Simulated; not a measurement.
## Single-point calculation of C3H10BF

C3H10BF, computed with RKS PBE0-D4/def2-TZVPP.

The geometry is the reactant side of a reaction. The reaction was set up to form B1–F6 and C2–H5 and to break B1–C2 and H5–F6 (atoms counted from 1 in the order of the input); sticks are drawn by distance alone. The geometry comes from this level: PBE0-D4/def2-TZVP.

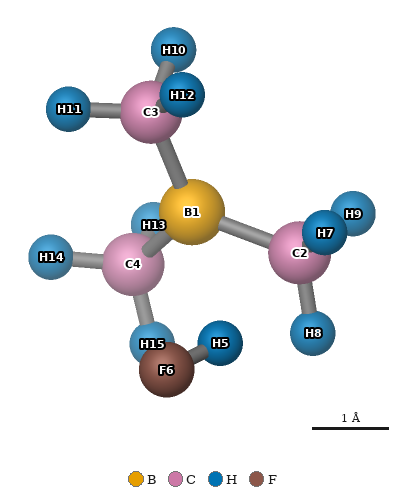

*The input geometry (ball-and-stick view, seen at a tilt; atoms are numbered from 1 in the order of the input).*

Bond lengths as drawn: B–C 1.57 to 1.58 Å, C–H 1.09 to 1.10 Å and F–H 0.93 Å.

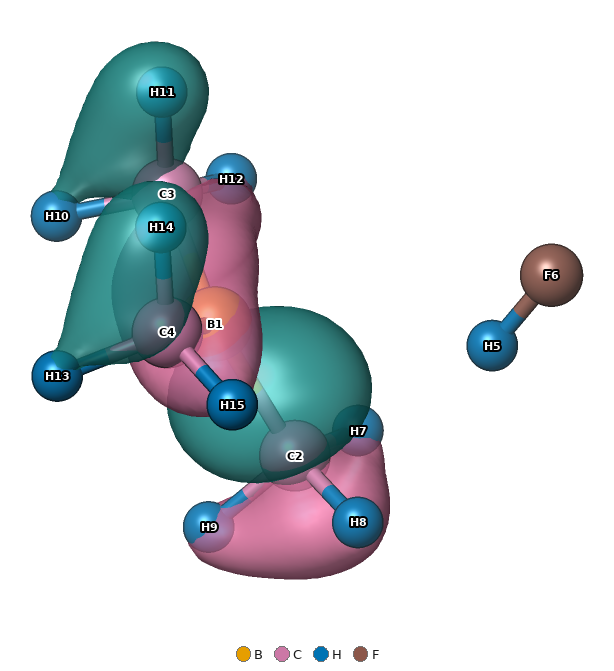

*The HOMO−1 at ±0.15 Å⁻³ᐟ² (teal and pink are the two phases), seen at an oblique angle.*

It lies mainly on C2 (30 %), B1 (20 %), C3 (15 %) and C4 (15 %). Its energy is −8.86 eV.

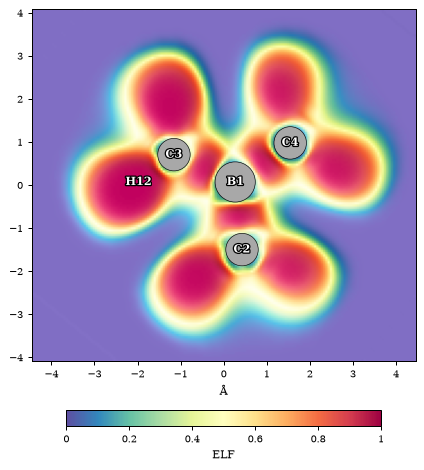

*ELF on the plane of atoms C2, B1 and C4. Grey discs, where drawn, cover atomic cores.*

Atoms in the plane: B, C and H. C–B (1.57 Å): the ELF peaks at about 0.95 between the atoms (a shared electron pair). C–H (1.09 Å): the ELF climbs to about 1 towards the hydrogen, as it does in any bond to H; a covalent bond by its length.

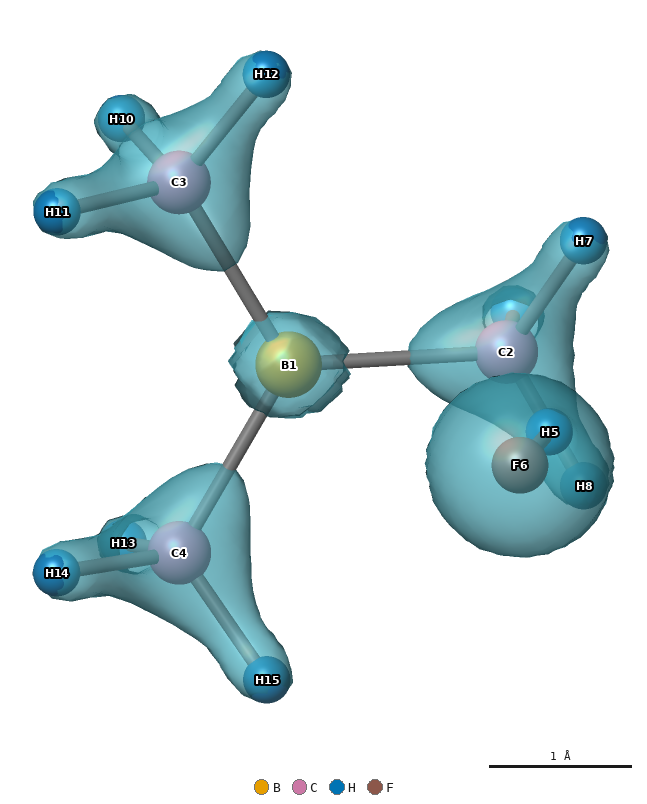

*Isosurface of the total electron density at 1.5 e/Å³ (cyan), seen at a tilt.*

At this value the surface falls into five separate pieces. It is pinched off along the C···H (2.17 Å) and C–B (1.57 Å) contacts. On the grid the lowest density along these lines, outside the cores, is 0.11 e/Å³ (C···H, 2.17 Å), 1.3 e/Å³ (C–B, 1.57 Å), 2.5 e/Å³ (F–H, 0.93 Å) and 1.9 e/Å³ (C–H, 1.09 Å).

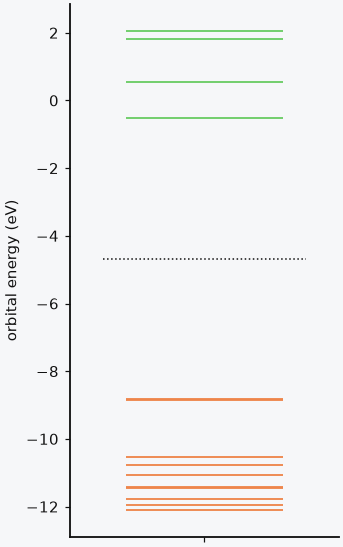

*Orbital energies near the frontier; the dotted line parts filled from empty levels, and levels within 0.02 eV of each other stand side by side.*

Highest filled −8.83 eV, lowest empty −0.53 eV, 8.30 eV apart.

The input and output of the run follow.

### Input file
```yaml
crystal:
  periodic: [false, false, false]
  atoms:
    - {symbol: B, position_ang: [-0.129375, -0.254896, -0.105644]}
    - {symbol: C, position_ang: [0.994494, -0.232117, 1.001897]}
    - {symbol: C, position_ang: [0.269203, -0.438776, -1.609714]}
    - {symbol: C, position_ang: [-1.636831, -0.269014, 0.321343]}
    - {symbol: H, position_ang: [0.952979, 1.926624, 0.771915]}
    - {symbol: F, position_ang: [0.698949, 2.755999, 0.449328]}
    - {symbol: H, position_ang: [1.973278, 0.131186, 0.670293]}
    - {symbol: H, position_ang: [0.711775, 0.241011, 1.948537]}
    - {symbol: H, position_ang: [1.164463, -1.288184, 1.260013]}
    - {symbol: H, position_ang: [0.239971, -1.518456, -1.820369]}
    - {symbol: H, position_ang: [-0.440372, 0.017616, -2.303956]}
    - {symbol: H, position_ang: [1.278891, -0.103438, -1.856514]}
    - {symbol: H, position_ang: [-1.938289, -1.324373, 0.400843]}
    - {symbol: H, position_ang: [-2.302246, 0.174231, -0.423260]}
    - {symbol: H, position_ang: [-1.836791, 0.182586, 1.295489]}
basis:
  gaussian: {orbitals: def2-TZVPP}
hamiltonian: {xc: pbe0, dispersion: d4}
output: {orbitals: {seedname: orbitals}}
```

Command:
```bash
dft run in.yaml --threads 8 --pin off --events-out ev --progress --plain --max-ram 19148MiB
```

### The program's output
```
Functional definition: PBE0
  name "PBE0"
  cite "Adamo & Barone, J. Chem. Phys. 110, 6158 (1999) doi:10.1063/1.478522"
  cite "Perdew, Burke & Ernzerhof, Phys. Rev. Lett. 77, 3865 (1996) doi:10.1103/PhysRevLett.77.3865"
  parent pbe
  parameter a = 0.25
  parameter kappa = 0.804
  parameter beta = 0.06672455060314922
  exchange = (1 - a)*pbe_x(kappa = kappa, mu = beta*pi^2/3) + a*exact_x
  correlation = pbe_c(beta = beta)
1455 factors; their error is unknown
mean field evaluation 1: about -6649.4983 eV, gradient 8.0e1 eV
mean field evaluation 2: about -6646.0229 eV, gradient 8.6e1 eV
mean field evaluation 4: about -6663.0536 eV, gradient 3.5e0 eV
mean field evaluation 8: about -6663.0780 eV, gradient 1.3e-2 eV
mean field evaluation 16: about -6663.0735 eV, gradient 3.5e-5 eV
mean field -6663.07352280 eV, -244.8634355694 hartree, gradient 3.5e-5 eV, S^2 0.000000; 0 other end points of the search recorded, 0 dependent functions left out
reference -6663.07355581 eV, -244.8634367826 hartree; 21, 21 occupied and 274, 274 virtual orbitals, 1455 factors
Total energy: -6663.27404926 eV, -244.8708047808 hartree
```

### Summary

```json
{"quantity": "outcome", "value": "converged"}
{"quantity": "total energy", "value": "−6663.2740 eV"}
{"quantity": "mean-field energy", "value": "−6663.0736 eV"}
{"quantity": "dispersion energy", "value": "−0.2005 eV"}
{"quantity": "SCF solution under orbital rotations", "value": "stable"}
{"quantity": "HOMO", "value": "−8.83 eV"}
{"quantity": "LUMO", "value": "−0.53 eV"}
{"quantity": "hardware", "value": "8 threads of Arm Neoverse V1, 23 GiB of memory available, shared host"}
{"quantity": "wall time", "value": "2 s (CPU time 13 s)"}
{"quantity": "peak memory", "value": "0.71 GiB"}
```
